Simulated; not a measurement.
# V_S (site 1) in SrAl2S4 (Cccm), charge +2, part 2 of 2

How does the lattice of SrAl2S4 (Cccm) respond to V_S (site 1) at charge +2, and which states lie at the filling edge? The model is a cell of 56 host atoms with 1 S taken out.

Plane-wave PAW DFT, PBEsol; relaxation and single points of a defect supercell at fixed charge in a uniform background.

So far: The structure; Relaxing the atoms, PBEsol.

### 3. Levels and charges at this geometry

Level of this step: plane-wave PAW DFT, PBEsol; single point of a charged defect supercell on the structure relaxed with PBEsol.

The relaxed structure is kept and the sampling changed to a 2×2×2 shifted mesh. This run also reports how far each state near the gap is spread.

The sampling is now a 2×2×2 shifted mesh.

Contents of qp2.point/input.yaml:

```yaml
crystal:
  checkpoint: "../qp2.relax.run"
  host: checkpoint
total_charge: 2
basis:
  ecutwfc: 420
  xc_grid: 2
hamiltonian:
  xc: pbesol
kpoints:
  mp_grid: { grid: [2, 2, 2], shift: [0.5, 0.5, 0.5] }
scf:
  occupations: { method: fermi_dirac, width: 0.01 }
  max_iter: 100
output:
  forces: true
  eigenvalues: true
  charged_corrections:
    epsilon: [5.15, 4.65, 4.64]
    static_epsilon: [9.32, 8.46, 7.92]
    defect_position: [0.323636, 0.676364, 0.591067]
  eigenstates: { localisation: true }
  populations: true
  band_densities: [{ bands: [v1, v1] }, { bands: [c1, c1] }]
  write_density: true
  write_potential: true
  volumetric_format: npy
checkpoint:
  read: "../qp2.relax.run"
  write: "../qp2.point.run"
  compress: false
  write_wavefunctions: false
  write_every: 100000
```

Started as:

```sh
> dft run input.yaml --threads 4 --pin off --max-ram 7536MiB --backend cpu --events-out ev --progress --plain --runs-dir out
```

Numbers of over 12 decimals in the logs are rounded to 6 here.

The program printed:

```text
[...]
crystal.checkpoint: the structure is that of <dir>, a `relax` run, at its step 11: its result, under pbesol at a charge of 2 e; 55 atoms read, 0 with a starting moment; crystal.structure_sha256 for this input is
[...]
Crystal: 55 atoms, lattice volume = 1277.713 Å³
Basis set: ecut = 420 eV, 24919 PW (Γ), exchange–correlation on 200×162×160 points (8 copies of the dense FFT grid, shifted against one another)
Bands: 211, of which v1, the nominal top of the filled ones, is band 156 counted from 1 (155 counted from 0)
Symmetry: 1 space group operations
[...]
k-points: 4 of 8 (time reversal used)
[...]
iter 1 solved again at ethr=4.66e-7 eV; its pass at ethr=3.10e-3 eV (dr2=1.45e-3 eV) is discarded
[...]
SCF iter   6: F=-63853.205690 eV  HF=-63853.205690 eV  |F-HF|=3.60e-8  |Δ(HF+E_count)|=   2.82e-7  Δρ=7.81e-7  dr2=1.96e-8  ethr=3.21e-11  ⟨swp⟩=14.5  Hψ=7023  notcnv=0
SCF 1 converged in 6 iterations: F = -63853.205690 eV  dr2 = 1.96e-8
[...]
SCF converged after 6 iterations
Free energy (F): -63853.205690 eV
[...]
Internal energy: -63853.205690 eV  (E = F + TS)
E sigma→0 (E₀):  -63853.205690 eV
Fermi energy:    5.642301 eV
[...]
--- Forces (eV/Å), atoms counted from 1 ---
  atom   1  Sr     0.00096179     0.00052398    -0.00413742
  atom   2  Sr    -0.00006669    -0.00790403     0.00162622
  [... 3 atoms left out ...]
  atom   6  Sr    -0.00416674     0.00074660    -0.00000283
  [... 3 atoms left out ...]
  atom  10  Al    -0.00725785     0.00977032    -0.00264035
  [... 1 atom left out ...]
  atom  12  Al    -0.00551361    -0.00414846    -0.00633716
  atom  13  Al    -0.00047106     0.00725628    -0.00062131
  [... 14 atoms left out ...]
  atom  28  S     -0.01533206    -0.01480072    -0.00196525
  atom  29  S     -0.01375560    -0.01097706    -0.00501356
  atom  30  S     -0.00705242    -0.00189183    -0.00609660
  [... 14 atoms left out ...]
  atom  45  S      0.02367149     0.01157104     0.01462956
  [... 9 atoms left out ...]
  atom  55  S     -0.01815206    -0.00016668    -0.01267131
  max |Σ_I F_I| component: 4.19e-5 eV/Å
[...]
F Makov-Payne    = n/a  (the rows are of the electrons' constant alone; dft place-levels tells what screens the charge)
[...]
--- Band table (eV) ---
[...]
[... further k-points left out ...]
--- Löwdin populations: 55 sites ---
  site symbol       q [e]
     0     Sr      8.3091
     1     Sr      8.3109
  [... 3 atoms left out ...]
     5     Sr      8.3108
  [... 3 atoms left out ...]
     9     Al      2.4104
  [... 1 atom left out ...]
    11     Al      2.4179
    12     Al      2.3842
  [... 14 atoms left out ...]
    27      S      6.4575
    28      S      6.5955
    29      S      6.5406
  [... 14 atoms left out ...]
    44      S      6.5275
  [... 9 atoms left out ...]
    54      S      6.5273
  spilling = 0.012182 (of n_electrons = 312.000000)
--- Band densities, each state counted as filled ---
  window                                       electrons  max residual (eV)  cut levels
  bands: [v1, v1]                               2.000000             3.4e-9           0
  bands: [c1, c1]                               2.000000             1.2e-4           0
```

It took 88 s on 4 threads of Arm Neoverse V1, shared host; peak memory 4.7 GiB.

Under PBEsol at a 2×2×2 shifted mesh the largest force component on this structure is 0.03 eV/Å.

From eigenstates.tsv, first k-point; energies on the run's zero. The participation number counts the atoms that a state is spread over, of 55; bands count from 0.

```
spin  band  energy (eV)  occupation  participation  largest share on  share
both   150        3.914        2.00           31.7               S31   0.06
both   151        3.983        2.00           26.6               S49   0.08
both   152        4.029        2.00           27.9               S50   0.07
both   153        4.134        2.00           29.3               S36   0.06
both   154        4.194        2.00           23.3               S42   0.07
both   155        4.298        2.00           19.6               S38   0.07
both   156        6.974        0.00            4.1              Al13   0.47
both   157        7.734        0.00           12.7              Al10   0.16
both   158        8.217        0.00           39.4              Al10   0.05
both   159        8.259        0.00           34.5              Al10   0.08
both   160        8.308        0.00           33.8              Al10   0.06
```

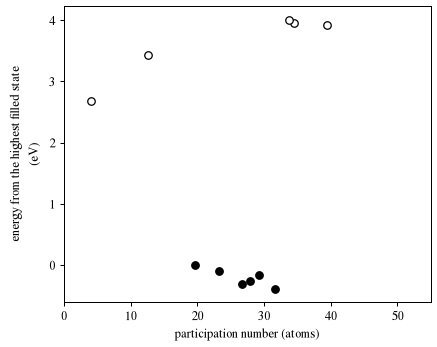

States next to the filling edge at the first k-point: energy against spread. Filled marks are occupied, open marks empty.

Under PBEsol at the first k-point of a 2×2×2 shifted mesh, the highest filled state is spread over 20 of 55 atoms, and the lowest empty one, 2.68 eV above it, is spread over 4 of 55 atoms.

Löwdin populations of the atoms near the centre, and their excess over far atoms of the same element, which can also hold differences between inequivalent host sites (the log counts sites from 0):

```csv
atom,distance from the centre (Å),electrons,excess
Al13,2.70,2.384,-0.055
S29,3.16,6.595,0.044
Sr2,3.23,8.311,-0.001
Sr6,3.23,8.311,-0.001
Al10,3.45,2.410,-0.029
S28,3.47,6.458,-0.094
S30,3.69,6.541,-0.011
Al12,3.77,2.418,-0.021
```

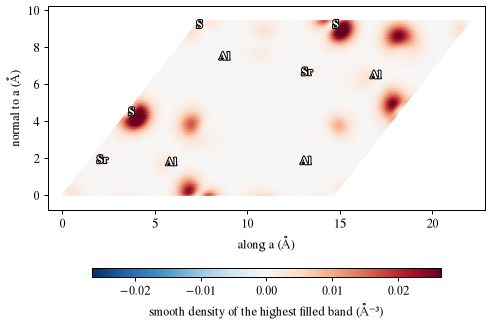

Smooth density of the highest filled band in the ab plane at fractional z = 0.591, through the centre, with atoms of Sr and Al and S within 0.45 Å of it.

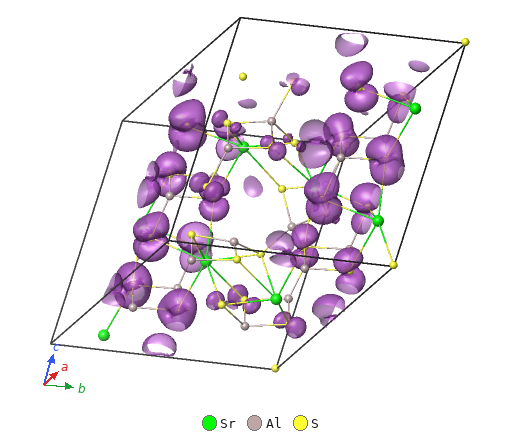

Surface of smooth density of the highest filled band = 0.008 Å⁻³, which holds about 50 % of the integral of its size. Bonds to atoms that aren't drawn are left out.

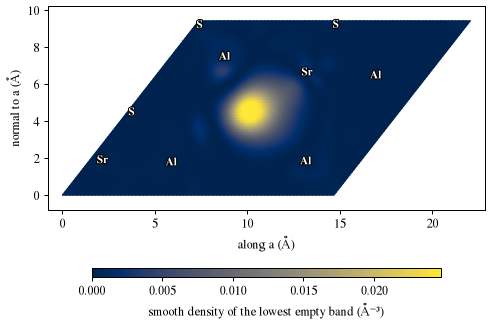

Smooth density of the lowest empty band in the ab plane at fractional z = 0.591, through the centre, with atoms of Sr and Al and S within 0.45 Å of it.

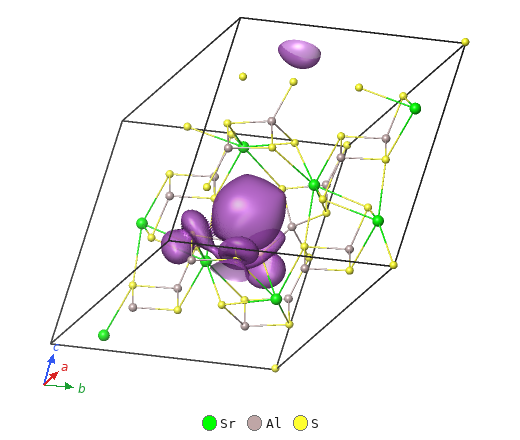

Surface of smooth density of the lowest empty band = 0.0081 Å⁻³, which holds about 70 % of the integral of its size. Bonds to atoms that aren't drawn are left out.

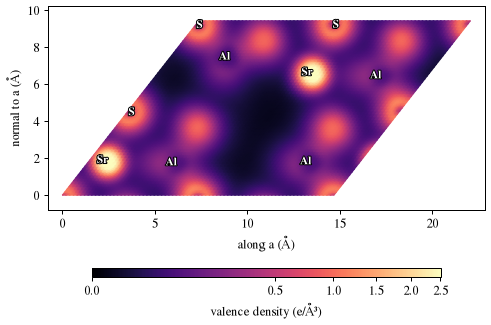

Valence density in the ab plane at fractional z = 0.591, through the centre, with atoms of Sr and Al and S within 0.45 Å of it. It is the smooth field of the valence electrons, not physical close to the nuclei. The colour scale is stretched toward low values.

From the caveats of place-levels on the PBEsol run of this state at a 2×2×2 shifted mesh, each cut to its opening words:

- charge +2: it parts from the run that its charge is read beside by 2 carriers, of which the mean alone is read, by its potential at epsilon [5.15, 4.65, 4.64], taken for [...]
- charge +2: its alignment with the host at atomic sites is doubtful: the mean over the far sites moves by -0.1303 eV from their farther parts to their nearer, more than [...]
- charge +2: the far atoms show a dipole or second moment of the defect's charge, for which the correction takes or leaves out 0.428 eV: further moments aren't read, and [...]
- charge +2: its displacements don't fall off away from the defect: farther atoms stand 0.049 Å off the host's places

### 4. Summary of results

```json
{"charge": "+2", "total moment": "none, the run has no spin polarisation", "energy gained in the first finished relaxation of this state as set up": "2.69 eV, from the randomly displaced start", "largest displacement from the ideal sites": "1.17 Å", "atoms nearest to the centre": "Al 2.70, S 3.16, Sr 3.23, Sr 3.23, Al 3.45, S 3.47 Å", "correction by place-levels, image charge and alignment (PBEsol)": "0.43 eV", "highest filled state at the first k-point": "spread over 20 of 55 atoms", "lowest empty state at the first k-point": "2.68 eV above it, spread over 4 of 55 atoms"}
```

In words: At charge +2 the cell relaxes by 2.69 eV from its start (a figure that depends in part on that start) in its first finished relaxation; after the last one (PBEsol) atoms stand up to 1.17 Å from the ideal sites; at the first k-point the highest filled state is spread over 20 of 55 atoms and the lowest empty one lies 2.68 eV above it. place-levels (PBEsol) holds charge +2 at 0 μB, and puts (+2/+1) at 1.21 eV above the valence top, with a gap of 3.80 eV. The energy fell by 2.685 eV from the randomly displaced start; against the sites as typed, Al10 ends farthest off, by 1.17 Å, once the mean shift is taken out. Against a neutral run at the same places, place-levels reads the difference in charge as narrow (1.52 Å where it is widest against the cell, wide from 1.60 Å); the carrier so read can be that of either run. What this leaves open: PBEsol makes the gap too small and tends to spread out bound carriers.

[Logs are printed without paths, hosts, clocks, repeated set-up lines and the standing remarks that a program may print on its own settings, such as how far it seeks lower states.]

[Hosts, paths, dates, database ids (printed as entryN), source tags and the programs' standing remarks are cut or masked in the printed files.]

[A defect's name tells the site on which it was built; relaxed atoms can leave that site.]

[For some hosts the program warned that the k-mesh of the response run may be too coarse for force constants and the static dielectric constant; such warnings are not shown here.]
